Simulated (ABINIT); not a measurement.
# BP (P6_3mc): G0W0 in ABINIT against the wavefunction cutoff in GW

Aim: move the wavefunction cutoff in GW of a G0W0 run on BP (P6_3mc) over a wide range.

Calculated with ABINIT 10.8.3; LDA and many-body steps on it, plane waves.

## (1) The structure

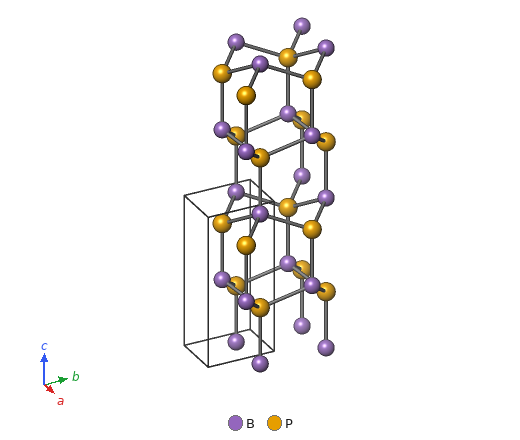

The cell as given, slightly off an axis (boron purple, phosphorus orange). 2×2×2 cells are drawn. Some periodic images of atoms are drawn too.

Coordinates:

```cif
data_structure
_symmetry_space_group_name_H-M 'P6_3mc'
_symmetry_Int_Tables_number 186
_cell_length_a 3.1883
_cell_length_b 3.1883
_cell_length_c 5.2901
_cell_angle_alpha 90.000
_cell_angle_beta 90.000
_cell_angle_gamma 120.000
_cell_volume 46.57
loop_
_atom_site_label
_atom_site_type_symbol
_atom_site_symmetry_multiplicity
_atom_site_Wyckoff_symbol
_atom_site_fract_x
_atom_site_fract_y
_atom_site_fract_z
_atom_site_occupancy
B1 B 2 b 0.66667 0.33333 0.50041 1
P1 P 2 b 0.66667 0.33333 0.87459 1
```

The cell and positions are those that the Materials Project relaxed with its own functionals (PBE, PBE+U or r2SCAN), kept fixed. This is not the form that BP usually takes at ambient conditions.

## (2) Screening, 3×3×2 mesh, 34 bands, screening to 106.1 eV

This step: ABINIT 10.8.3; RPA screening on LDA, plane waves, norm-conserving pseudopotentials.

The RPA dielectric matrix is built and inverted for each q.

File run.abi:

```
acell 3*1.0 Angstrom
rprim 
  3.188315636131 0.000000000018 0.000000000000
  -1.594157818081 2.761162336164 0.000000000000
  0.000000000000 0.000000000000 5.290073530000
ntypat 2
znucl 5 15
natom 4
typat 1 1 2 2
xred 
  0.666666666667 0.333333333333 0.500407340000
  0.333333333333 0.666666666667 0.000407340000
  0.666666666667 0.333333333333 0.874592660000
  0.333333333333 0.666666666667 0.374592660000
pp_dirpath "pseudos"
pseudos "B.upf, P.upf"
ecut 34
ngkpt 3 3 2
nshiftk 1
shiftk 0 0 0
kptopt 1
chksymbreak 0
istwfk *1
occopt 1
irdwfk 1
optdriver 3
nband 34
ecuteps 3.9
inclvkb 2
awtr 1
symchi 1
ecutwfn 10.2
indata_prefix "in"
outdata_prefix "out"
tmpdata_prefix "tmp"
```

Run with:

```console
> OMP_NUM_THREADS=1 mpirun -n 4 abinit run.abi > log
```

What it wrote:

```text
.Version 10.8.3 of ABINIT. v10.8.2 released Aug 2026.

 Symmetries : space group P6_3 m c (#186); Bravais hP (primitive hexag.)
[... echo of the input left out ...]
== DATASET  1 ==================================================================
-   mpi_nproc: 4, omp_nthreads: 1 (-1 if OMP is not activated)

--- !DatasetInfo
iteration_state: {dtset: 1, }
dimensions: {natom: 4, nkpt: 6, mband: 34, nsppol: 1, nspinor: 1, nspden: 1, mpw: 501, }
cutoff_energies: {ecut:  10.2, pawecutdg:  -1.0, }
electrons: {nelect:   1.60000000E+01, charge:   0.00000000E+00, occopt:   1.00000000E+00, tsmear:   1.00000000E-02, }

 SCREENING: Calculation of the susceptibility and dielectric matrices

 Based on a program developped by R.W. Godby, V. Olevano, G. Onida, and L. Reining.
 Incorporated in ABINIT by V. Olevano, G.-M. Rignanese, and M. Torrent.
.Using double precision arithmetic ; gwpc =  8

[... cell and pseudopotentials left out ...]
--------------------------------------------------------------------------------

 ==== K-mesh for the wavefunctions ====
 Number of points in the irreducible wedge :     6
[... list of points left out ...]
 Together with 12 symmetry operations and time-reversal symmetry
 yields    18 points in the full Brillouin Zone.

 ==== Q-mesh for the screening function ====
 Number of points in the irreducible wedge :     6
[... list of points left out ...]
 Together with 12 symmetry operations and time-reversal symmetry
 yields    18 points in the full Brillouin Zone.

 setmesh: FFT mesh size selected  =    15x   15x   24
          total number of points  =         5400

 vcoul_init : cutoff-mode = AUXILIARY_FUNCTION
 q-points for optical limit:   1
     1)      0.000010    0.000020    0.000030

- screening: taking advantage of time-reversal symmetry
- Maximum band index for partially occupied states nbvw = 8
- Remaining bands to be divided among processors   nbcw = 26
- Number of bands treated by each node ~6

 Number of electrons calculated from density =   15.9908; Expected =   16.0000
 average of density, n =  0.050881
 r_s =    1.6741
 omega_plasma =   21.7588 [eV]

 calculating chi0 at frequencies [eV] :
  1    0.000000E+00    0.000000E+00
  2    0.000000E+00    2.175877E+01

--------------------------------------------------------------------------------
  q-point number  1        q = ( 0.000000, 0.000000, 0.000000) [r.l.u.]
--------------------------------------------------------------------------------
[... chi0 elements left out ...]
 For q-point:  0.000010 0.000020 0.000030
  dielectric constant =  13.0098
  dielectric constant without local fields =  14.4134

  Average fulfillment of the sum rule on Im[epsilon] for q-point    1 :     52.48  [%]
[... wings left out ...]
  q-point number  2        q = ( 0.333333, 0.000000, 0.000000) [r.l.u.]
--------------------------------------------------------------------------------
[... chi0 elements left out ...]
  Average fulfillment of the sum rule on Im[epsilon] for q-point    2 :     63.91  [%]

 [... 4 further q-points ...]
```

Run time: 2.2 s. Hardware: 4 MPI ranks of Arm Neoverse V2, shared host; peak memory 0.06 GiB; 8.3 s of CPU time.

Numbers from this step:

```yaml
eps_infinity_with_local_fields_on_this_mesh_along_the_program_s_q_direction: 13.01
the_same_without_local_fields: 14.41
plasma_frequency: 21.76 eV
plane_waves_in_the_screening_matrix: 123
```

Local fields lower ε∞ by 10 %. On a Γ-centred mesh this coarse the value itself is usually too large, while a short band sum pulls it down.

## (3) 10.2 Ha

This step: G0W0 on LDA, plane waves, norm-conserving pseudopotentials.

Changes to run.abi since step 2:

```diff
@@ -25,8 +25,17 @@
 irdwfk 1
-optdriver 3
+optdriver 4
 nband 34
+gwcalctyp 0
+ecutsigx 10.2
+symsigma 1
+nkptgw 2
+kptgw 
+  0.0000000000 0.0000000000 0.0000000000
+  0.3333333333 0.3333333333 0.0000000000
+bdgw 
+  7 10
+  6 11
 ecuteps 3.9
-inclvkb 2
-awtr 1
-symchi 1
+irdscr 1
+ppmodel 1
 ecutwfn 10.2
```

What it wrote:

```text
.Version 10.8.3 of ABINIT. v10.8.2 released Aug 2026.

 Symmetries : space group P6_3 m c (#186); Bravais hP (primitive hexag.)
[... echo of the input left out ...]
== DATASET  1 ==================================================================
-   mpi_nproc: 4, omp_nthreads: 1 (-1 if OMP is not activated)

--- !DatasetInfo
iteration_state: {dtset: 1, }
dimensions: {natom: 4, nkpt: 6, mband: 34, nsppol: 1, nspinor: 1, nspden: 1, mpw: 501, }
cutoff_energies: {ecut:  10.2, pawecutdg:  -1.0, }
electrons: {nelect:   1.60000000E+01, charge:   0.00000000E+00, occopt:   1.00000000E+00, tsmear:   1.00000000E-02, }

 SIGMA: Calculation of the GW corrections

 Based on a program developped by R.W. Godby, V. Olevano, G. Onida, and L. Reining.
 Incorporated in ABINIT by V. Olevano, G.-M. Rignanese, and M. Torrent.
.Using double precision arithmetic ; gwpc =  8

[... cell and pseudopotentials left out ...]
--------------------------------------------------------------------------------

 ==== K-mesh for the wavefunctions ====
 Number of points in the irreducible wedge :     6
[... list of points left out ...]
 Together with 12 symmetry operations and time-reversal symmetry
 yields    18 points in the full Brillouin Zone.

 ==== Q-mesh for screening function ====
 Number of points in the irreducible wedge :     6
[... list of points left out ...]
 Together with 12 symmetry operations and time-reversal symmetry
 yields    18 points in the full Brillouin Zone.

 vcoul_init : cutoff-mode = AUXILIARY_FUNCTION
 q-points for optical limit:   1
     1)      0.000010    0.000020    0.000030
 setmesh: FFT mesh size selected  =    15x   15x   30
          total number of points  =         6750

 Number of electrons calculated from density =   15.9908; Expected =   16.0000
 average of density, n =  0.050881
 r_s =    1.6741
 omega_plasma =   21.7588 [eV]

 === KS Band Gaps ===
  >>>> For spin  1
   Minimum direct gap =   2.7295 [eV], located at k-point      :   0.0000  0.0000  0.0000
   Fundamental gap    =   0.9250 [eV], Top of valence bands at :   0.0000  0.0000  0.0000
                                       Bottom of conduction at :   0.3333  0.3333  0.0000
 SIGMA fundamental parameters:
 PLASMON POLE MODEL  1
 number of plane-waves for SigmaX                  501
 number of plane-waves for SigmaC and W            123
 number of plane-waves for wavefunctions           501
 number of bands                                    34
 number of independent spin polarizations            1
 number of spinorial components                      1
 number of k-points in IBZ                           6
 number of q-points in IBZ                           6
 number of symmetry operations                      12
 number of k-points in BZ                           18
 number of q-points in BZ                           18
 number of frequencies for dSigma/dE                 9
 frequency step for dSigma/dE [eV]                0.25
 number of omega for Sigma on real axis              0
 max omega for Sigma on real axis  [eV]           0.00
 zcut for avoiding poles [eV]                     0.10

 EPSILON^-1 parameters (SCR file):
 dimension of the eps^-1 matrix on file            123
 dimension of the eps^-1 matrix used               123
 number of plane-waves for wavefunctions           501
 number of bands                                    34
 number of q-points in IBZ                           6
 number of frequencies                               2
 number of real frequencies                          1
 number of imag frequencies                          1

 matrix elements of self-energy operator (all in [eV])

 Perturbative Calculation

--- !SelfEnergy_ee
iteration_state: {dtset: 1, }
kpoint     : [   0.000,    0.000,    0.000, ]
spin       : 1
KS_gap     :    2.730
QP_gap     :    3.558
Delta_QP_KS:    0.829
data: !SigmaeeData |
     Band     E0 <VxcDFT>   SigX SigC(E0)      Z dSigC/dE  Sig(E)    E-E0       E
        7   7.603 -13.376 -15.336   2.340   0.801  -0.248 -13.072   0.304   7.907
        8   7.603 -13.376 -15.336   2.340   0.801  -0.248 -13.072   0.304   7.907
        9  10.332 -11.834  -6.795  -3.632   0.805  -0.242 -10.701   1.133  11.465
       10  10.332 -11.834  -6.795  -3.632   0.805  -0.242 -10.701   1.133  11.465

--- !SelfEnergy_ee
iteration_state: {dtset: 1, }
kpoint     : [   0.333,    0.333,    0.000, ]
spin       : 1
KS_gap     :    5.738
QP_gap     :    6.695
Delta_QP_KS:    0.956
data: !SigmaeeData |
     Band     E0 <VxcDFT>   SigX SigC(E0)      Z dSigC/dE  Sig(E)    E-E0       E
        6   2.580 -12.128 -15.345   3.270   0.780  -0.281 -12.087   0.041   2.621
        7   2.580 -12.128 -15.345   3.270   0.780  -0.281 -12.087   0.041   2.621
        8   2.790 -12.124 -15.313   3.210   0.784  -0.276 -12.108   0.017   2.806
        9   8.528 -10.274  -5.698  -3.392   0.822  -0.217  -9.301   0.973   9.501
       10  14.875 -12.451  -5.813  -4.778   0.784  -0.275 -10.993   1.458  16.334
       11  14.875 -12.451  -5.813  -4.778   0.784  -0.275 -10.993   1.458  16.334

== END DATASET(S) ==============================================================
================================================================================

 -outvars: echo values of variables after computation  --------
           etotal      0.0000000000E+00
            nband          34
             nkpt           6
          spgroup         186
 [... the other variables as echoed above ...]

 Calculation completed.
```

Run time: 2.3 s. Hardware: 4 MPI ranks; peak memory 0.07 GiB.

This step gave:

```yaml
g0w0_gap_on_the_points_computed: 1.594 eV
starting_gap_on_the_mesh: 0.9250 eV
k_of_the_valence_top: 0, 0, 0
k_of_the_conduction_bottom: 0.3333, 0.3333, 0
z_at_the_valence_top: 0.801
z_at_the_conduction_bottom: 0.822
least_direct_g0w0_gap_on_the_computed_points: 3.558 eV
```

## (4) Screening, 3×3×2 mesh, 34 bands, screening to 106.1 eV

This step: RPA screening on LDA, plane waves, norm-conserving pseudopotentials.

Changes to run.abi since step 3:

```diff
@@ -25,18 +25,9 @@
 irdwfk 1
-optdriver 4
+optdriver 3
 nband 34
-gwcalctyp 0
-ecutsigx 10.2
-symsigma 1
-nkptgw 2
-kptgw 
-  0.0000000000 0.0000000000 0.0000000000
-  0.3333333333 0.3333333333 0.0000000000
-bdgw 
-  7 10
-  6 11
 ecuteps 3.9
-irdscr 1
-ppmodel 1
-ecutwfn 10.2
+inclvkb 2
+awtr 1
+symchi 1
+ecutwfn 17
 indata_prefix "in"
```

What it wrote:

```text
.Version 10.8.3 of ABINIT. v10.8.2 released Aug 2026.

 Symmetries : space group P6_3 m c (#186); Bravais hP (primitive hexag.)
[... echo of the input left out ...]
== DATASET  1 ==================================================================
-   mpi_nproc: 4, omp_nthreads: 1 (-1 if OMP is not activated)

--- !DatasetInfo
iteration_state: {dtset: 1, }
dimensions: {natom: 4, nkpt: 6, mband: 34, nsppol: 1, nspinor: 1, nspden: 1, mpw: 1075, }
cutoff_energies: {ecut:  17.0, pawecutdg:  -1.0, }
electrons: {nelect:   1.60000000E+01, charge:   0.00000000E+00, occopt:   1.00000000E+00, tsmear:   1.00000000E-02, }

 SCREENING: Calculation of the susceptibility and dielectric matrices

 Based on a program developped by R.W. Godby, V. Olevano, G. Onida, and L. Reining.
 Incorporated in ABINIT by V. Olevano, G.-M. Rignanese, and M. Torrent.
.Using double precision arithmetic ; gwpc =  8

[... cell and pseudopotentials left out ...]
--------------------------------------------------------------------------------

 ==== K-mesh for the wavefunctions ====
 Number of points in the irreducible wedge :     6
[... list of points left out ...]
 Together with 12 symmetry operations and time-reversal symmetry
 yields    18 points in the full Brillouin Zone.

 ==== Q-mesh for the screening function ====
 Number of points in the irreducible wedge :     6
[... list of points left out ...]
 Together with 12 symmetry operations and time-reversal symmetry
 yields    18 points in the full Brillouin Zone.

 setmesh: FFT mesh size selected  =    18x   18x   30
          total number of points  =         9720

 vcoul_init : cutoff-mode = AUXILIARY_FUNCTION
 q-points for optical limit:   1
     1)      0.000010    0.000020    0.000030

- screening: taking advantage of time-reversal symmetry
- Maximum band index for partially occupied states nbvw = 8
- Remaining bands to be divided among processors   nbcw = 26
- Number of bands treated by each node ~6

 Number of electrons calculated from density =   15.9988; Expected =   16.0000
 average of density, n =  0.050907
 r_s =    1.6738
 omega_plasma =   21.7643 [eV]

 calculating chi0 at frequencies [eV] :
  1    0.000000E+00    0.000000E+00
  2    0.000000E+00    2.176427E+01

--------------------------------------------------------------------------------
  q-point number  1        q = ( 0.000000, 0.000000, 0.000000) [r.l.u.]
--------------------------------------------------------------------------------
[... chi0 elements left out ...]
 For q-point:  0.000010 0.000020 0.000030
  dielectric constant =  12.8954
  dielectric constant without local fields =  14.2812

  Average fulfillment of the sum rule on Im[epsilon] for q-point    1 :     52.55  [%]
[... wings left out ...]
  q-point number  2        q = ( 0.333333, 0.000000, 0.000000) [r.l.u.]
--------------------------------------------------------------------------------
[... chi0 elements left out ...]
  Average fulfillment of the sum rule on Im[epsilon] for q-point    2 :     63.99  [%]

 [... 4 further q-points ...]
```

Wall time 2.5 s (4 MPI ranks); peak memory 0.07 GiB; 9.4 s of CPU time.

Numbers from this step:

```yaml
eps_infinity_with_local_fields_on_this_mesh_along_the_program_s_q_direction: 12.90
the_same_without_local_fields: 14.28
plasma_frequency: 21.76 eV
plane_waves_in_the_screening_matrix: 123
```

## (5) 17 Ha

The self-energy is evaluated for the states that the input lists, and the levels follow from it, in one-shot runs by the linearised quasiparticle equation.

This step: G0W0 on LDA, plane waves, norm-conserving pseudopotentials.

Changes to run.abi since step 4:

```diff
@@ -25,8 +25,17 @@
 irdwfk 1
-optdriver 3
+optdriver 4
 nband 34
+gwcalctyp 0
+ecutsigx 17
+symsigma 1
+nkptgw 2
+kptgw 
+  0.0000000000 0.0000000000 0.0000000000
+  0.3333333333 0.3333333333 0.0000000000
+bdgw 
+  7 10
+  6 11
 ecuteps 3.9
-inclvkb 2
-awtr 1
-symchi 1
+irdscr 1
+ppmodel 1
 ecutwfn 17
```

What it wrote:

```text
.Version 10.8.3 of ABINIT. v10.8.2 released Aug 2026.

 Symmetries : space group P6_3 m c (#186); Bravais hP (primitive hexag.)
[... echo of the input left out ...]
== DATASET  1 ==================================================================
-   mpi_nproc: 4, omp_nthreads: 1 (-1 if OMP is not activated)

--- !DatasetInfo
iteration_state: {dtset: 1, }
dimensions: {natom: 4, nkpt: 6, mband: 34, nsppol: 1, nspinor: 1, nspden: 1, mpw: 1075, }
cutoff_energies: {ecut:  17.0, pawecutdg:  -1.0, }
electrons: {nelect:   1.60000000E+01, charge:   0.00000000E+00, occopt:   1.00000000E+00, tsmear:   1.00000000E-02, }

 SIGMA: Calculation of the GW corrections

 Based on a program developped by R.W. Godby, V. Olevano, G. Onida, and L. Reining.
 Incorporated in ABINIT by V. Olevano, G.-M. Rignanese, and M. Torrent.
.Using double precision arithmetic ; gwpc =  8

[... cell and pseudopotentials left out ...]
--------------------------------------------------------------------------------

 ==== K-mesh for the wavefunctions ====
 Number of points in the irreducible wedge :     6
[... list of points left out ...]
 Together with 12 symmetry operations and time-reversal symmetry
 yields    18 points in the full Brillouin Zone.

 ==== Q-mesh for screening function ====
 Number of points in the irreducible wedge :     6
[... list of points left out ...]
 Together with 12 symmetry operations and time-reversal symmetry
 yields    18 points in the full Brillouin Zone.

 vcoul_init : cutoff-mode = AUXILIARY_FUNCTION
 q-points for optical limit:   1
     1)      0.000010    0.000020    0.000030
 setmesh: FFT mesh size selected  =    20x   20x   40
          total number of points  =        16000

 Number of electrons calculated from density =   15.9988; Expected =   16.0000
[...]
number of omega for Sigma on real axis              0
 max omega for Sigma on real axis  [eV]           0.00
 zcut for avoiding poles [eV]                     0.10

 EPSILON^-1 parameters (SCR file):
 dimension of the eps^-1 matrix on file            123
 dimension of the eps^-1 matrix used               123
 number of plane-waves for wavefunctions          1075
 number of bands                                    34
 number of q-points in IBZ                           6
 number of frequencies                               2
 number of real frequencies                          1
 number of imag frequencies                          1

 matrix elements of self-energy operator (all in [eV])

 Perturbative Calculation

--- !SelfEnergy_ee
iteration_state: {dtset: 1, }
kpoint     : [   0.000,    0.000,    0.000, ]
spin       : 1
KS_gap     :    2.730
QP_gap     :    3.565
Delta_QP_KS:    0.836
data: !SigmaeeData |
     Band     E0 <VxcDFT>   SigX SigC(E0)      Z dSigC/dE  Sig(E)    E-E0       E
        7   7.603 -13.386 -15.352   2.333   0.801  -0.249 -13.093   0.293   7.896
        8   7.603 -13.386 -15.352   2.333   0.801  -0.249 -13.093   0.293   7.896
        9  10.332 -11.841  -6.800  -3.639   0.805  -0.242 -10.712   1.129  11.461
[...]
--- !SelfEnergy_ee
iteration_state: {dtset: 1, }
kpoint     : [   0.333,    0.333,    0.000, ]
spin       : 1
KS_gap     :    5.738
QP_gap     :    6.696
Delta_QP_KS:    0.958
data: !SigmaeeData |
     Band     E0 <VxcDFT>   SigX SigC(E0)      Z dSigC/dE  Sig(E)    E-E0       E
[...]
10  14.875 -12.472  -5.828  -4.799   0.784  -0.276 -11.026   1.447  16.322
       11  14.875 -12.472  -5.828  -4.799   0.784  -0.276 -11.026   1.447  16.322

== END DATASET(S) ==============================================================
================================================================================

 -outvars: echo values of variables after computation  --------
           etotal      0.0000000000E+00
            nband          34
             nkpt           6
          spgroup         186
 [... the other variables as echoed above ...]

 Calculation completed.
```

It took 2.4 s on 4 MPI ranks; peak memory 0.07 GiB; 8.8 s of CPU time.

Numbers from this step:

```
G0W0 gap on the points computed              : 1.602 eV
starting gap on the mesh                     : 0.9250 eV
k of the valence top                         : 0, 0, 0
k of the conduction bottom                   : 0.3333, 0.3333, 0
Z at the valence top                         : 0.801
Z at the conduction bottom                   : 0.821
least direct G0W0 gap on the computed points : 3.565 eV
```

The gap on the mesh goes from 0.92 eV to 1.60 eV, a correction of +0.68 eV.

(Part 1 of 2 ends here.)

[Paths, hosts, dates, memory and timing lines, banners, echoed tables and standing remarks are left out of the program output.]

[Logs are printed without paths, hosts, clocks, repeated set-up lines and the standing remarks that a program may print on its own settings, such as how far it seeks lower states.]

[Runs of the session that timed out or met a known fault of the program may be left out.]

[Hosts, paths, dates, database ids (printed as entryN), source tags and the programs' standing remarks are cut or masked in the printed files.]

[G0W0 gaps are taken among the corrected bands and points alone; a level outside them can change the order at an edge.]

[Where the unnamed code stands beside ABINIT at settings called matched, ABINIT's density can come from a denser mesh and the files from another edition; pairs whose starting gaps differed by over 0.03 eV were left out, so agreement reads better than it is.]
